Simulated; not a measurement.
**SnO: density, localisation and related maps**

The calculation's input:

```
crystal:
  lattice:
    - [3.7986, 0.0, 0.0]
    - [0.0, 3.7986, 0.0]
    - [0.0, 0.0, 4.8408]
  atoms:
    - { symbol: Sn, position: [0.5, 0.0, 0.2369] }
    - { symbol: Sn, position: [0.0, 0.5, 0.7631] }
    - { symbol: O, position: [0.0, 0.0, 0.0] }
    - { symbol: O, position: [0.5, 0.5, 0.0] }
scf:
  occupations: { method: gaussian, width: 0.02 }
output:
  forces: true
  stress: true
  eigenvalues: true
  efg: {}
  bader: true
  write_density: true
  write_potential: true
  elf: true
  volumetric_format: npy
kpoints:
  mp_grid: { grid: [12, 12, 10] }
hamiltonian:
  xc: pbesol
```

Command:

```sh
dft run input.yaml --threads 8 --pin off --max-ram 20480MiB --backend cpu --events-out ev --progress --plain --runs-dir out
```

Below, planes, directions and counts refer to the conventional cell (a = 3.80 Å, b = 3.80 Å, c = 4.84 Å, α = 90.00°, β = 90.00°, γ = 90.00°).

Space group P4/nmm.

Method: DFT PBEsol, scalar-relativistic, plane waves, PAW.

Core electrons are frozen (PAW), and the valence fields are smoothed inside the atomic spheres.

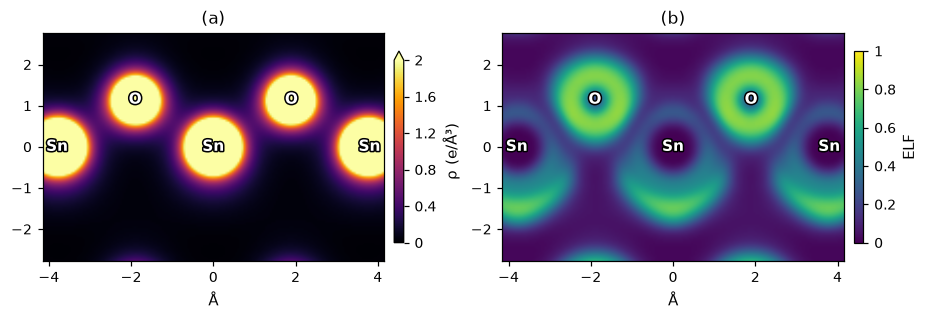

Figure 1. (a) valence pseudo-density; (b) electron localisation function on the (100) plane of the conventional cell.

> Interpret the plot.

- Atoms in the plane: Sn and O.
- Sn–O (2.22 Å): ρ at the midpoint is about 0.48 e/Å³; the ELF peaks at about 0.85 in the valence shell of O, 0.6 Å from its nucleus, and is about 0.20 at the midpoint; no shared electron pair shows on this line.
- Between the atoms the lowest density in this plane is 0.02 e/Å³.

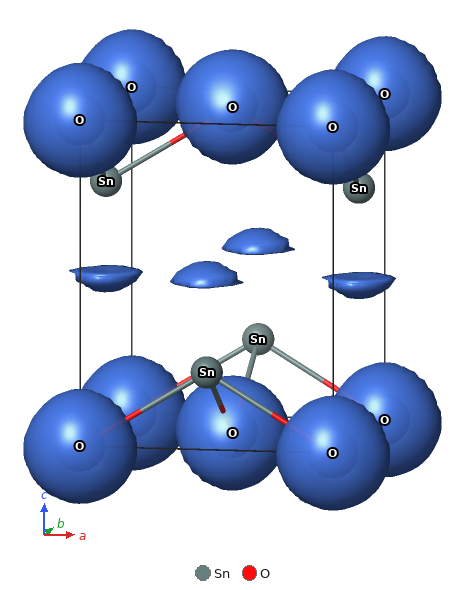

Figure 2. Isosurface of the ELF at 0.7 (blue), seen slightly off an axis. Only the valence region is drawn (cores and ρ < 0.01 e/Å³ removed). Sticks mark near contacts.

> What do the ELF domains correspond to?

The surface consists of two lobes on Sn, pointing away from the bonds (lone pairs) and two regions wrapped around O (the valence shell of each), counted in one cell of 4 atoms. Any copies at cell faces, edges or corners count once.

> Which way does charge flow, and how much by Bader's partition?

Electrons move from Sn towards O. Bader charges: Sn +1.26 and O −1.26 e.

Timing: the PBEsol single point behind this (4 atoms in its input) took 10 s (wall time) on 8 threads of AMD EPYC 7R43 (Zen 3), with a peak memory of 0.65 GiB. The host was shared, so the time is rough. The program was a development build.
